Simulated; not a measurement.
# Relaxation around a Mg interstitial in CaF₂

A Mg interstitial in CaF₂, a crystal with space group Fm3̄m: charge state +1, in a supercell of 82 atoms whose total spin moment was set to 1 μB. The atoms were relaxed with PBEsol.

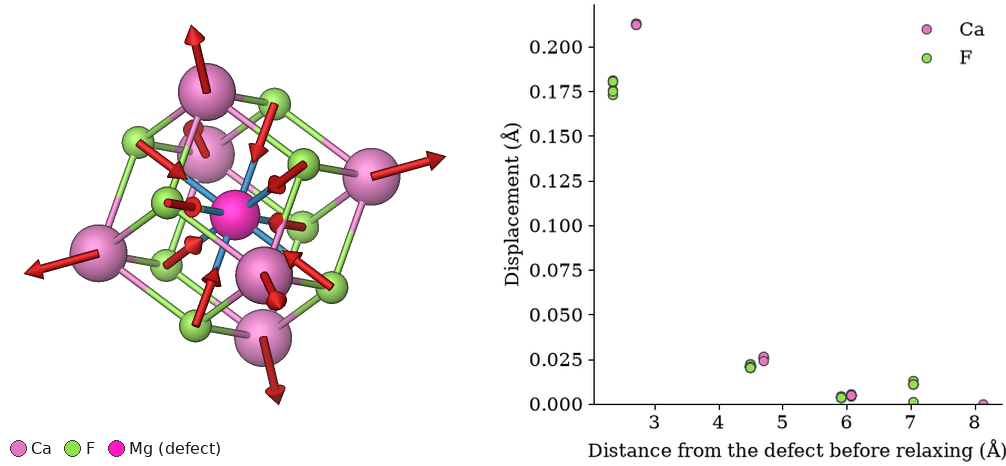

Left: the surroundings of the defect before relaxing, with arrows 7 times as long as the displacements. Right: how far each other atom moves.

The nearest neighbours of the Mg atom are eight F. Their distance from it shrinks from 2.35 to 2.17 Å on average. The largest displacement of another atom is 0.21 Å; beyond 5.7 Å, half the shortest distance between a defect and its periodic image, no atom moves by more than 0.02 Å.

Run time: 7.7 min on 4 threads of Arm Neoverse V1, shared host (relaxation of atoms, PBEsol, spin-polarised, Ca27MgF54, 82 atoms, charge +1, k-mesh 1×1×1, cutoff 420 eV).
